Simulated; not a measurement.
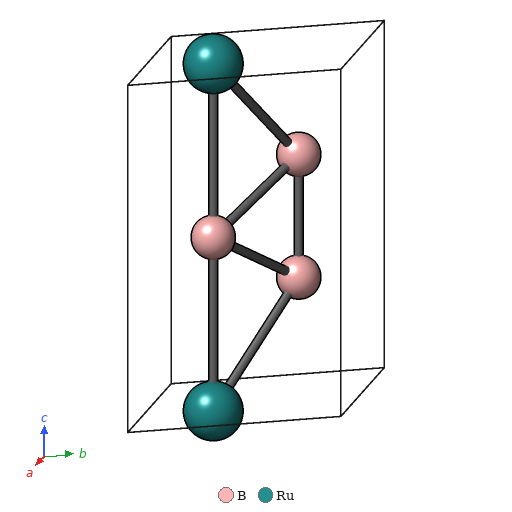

System: B₃Ru, space group P-6m2 (No. 187) (cell built by us, not taken from a database). The picture shows the conventional cell.

Starting cell:
```cif
data_structure
_symmetry_space_group_name_H-M 'P 1'
_symmetry_Int_Tables_number 1
_cell_length_a 2.8937
_cell_length_b 2.8937
_cell_length_c 4.5717
_cell_angle_alpha 90.000
_cell_angle_beta 90.000
_cell_angle_gamma 120.000
_cell_volume 33.15
loop_
_atom_site_label
_atom_site_type_symbol
_atom_site_fract_x
_atom_site_fract_y
_atom_site_fract_z
_atom_site_occupancy
B1 B 0.66667 0.33333 0.50000 1
B2 B 0.33333 0.66667 0.32329 1
B3 B 0.33333 0.66667 0.67671 1
Ru1 Ru 0.66667 0.33333 0.00000 1
```

Calculation: third-order Birch-Murnaghan fit to density functional energies at scaled volumes of the given relaxed cell, shape and atoms relaxed at each volume; energies count from the fitted minimum; plane waves with PAW datasets, Γ-centred k mesh. Level: PBE, no spin polarisation.

- wave cutoff: 420 eV
- k mesh: 18×18×10
- occupations: Gaussian
- smearing width: 0.1 eV

What does the calculation give for the energy above the minimum and pressure against volume? The volume takes the values 7.542, 7.791, 8.040, 8.288, 8.537, 8.785 Å³/atom.

A third-order Birch–Murnaghan fit gives V0 = 8.29 Å³/atom, B0 = 279 GPa and B′ = 4.2. The energy above the minimum is 68.6 meV/atom at volume 7.542 Å³/atom and 23.6 meV/atom at 8.785 Å³/atom; the lowest computed point is at volume 8.288 Å³/atom (0.0 meV/atom), and no other minimum shows. The pressure falls from 32.08 GPa at volume 7.542 Å³/atom to −14.31 GPa at 8.785 Å³/atom, and changes sign near 8.29 Å³/atom. The solid is metallic at every point.

```json
{"volume (Å³/atom)": "7.542", "energy above the minimum (meV/atom)": "68.6", "pressure (GPa)": "32.08"}
{"volume (Å³/atom)": "7.791", "energy above the minimum (meV/atom)": "28.8", "pressure (GPa)": "19.68"}
{"volume (Å³/atom)": "8.040", "energy above the minimum (meV/atom)": "6.8", "pressure (GPa)": "9.08"}
{"volume (Å³/atom)": "8.288", "energy above the minimum (meV/atom)": "0.0", "pressure (GPa)": "0.02"}
{"volume (Å³/atom)": "8.537", "energy above the minimum (meV/atom)": "6.2", "pressure (GPa)": "-7.71"}
{"volume (Å³/atom)": "8.785", "energy above the minimum (meV/atom)": "23.6", "pressure (GPa)": "-14.31"}
```

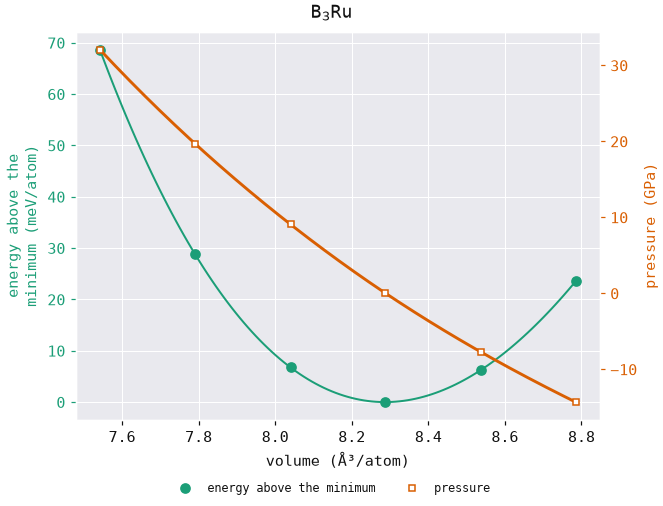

Wall time of the runs with 4 atoms in the input, where recorded: PBE fixed-volume relaxation (5 runs), 65 to 69 s each; PBE cell relaxation, 80 s. They ran on one thread of Arm Neoverse V1. Launch command: `dft run input.yaml --threads 1 --pin off --max-ram 2560MiB --backend cpu --events-out ev --progress --plain --runs-dir out`. This isn't a like-for-like benchmark. The hosts were shared, and the program was a development build.
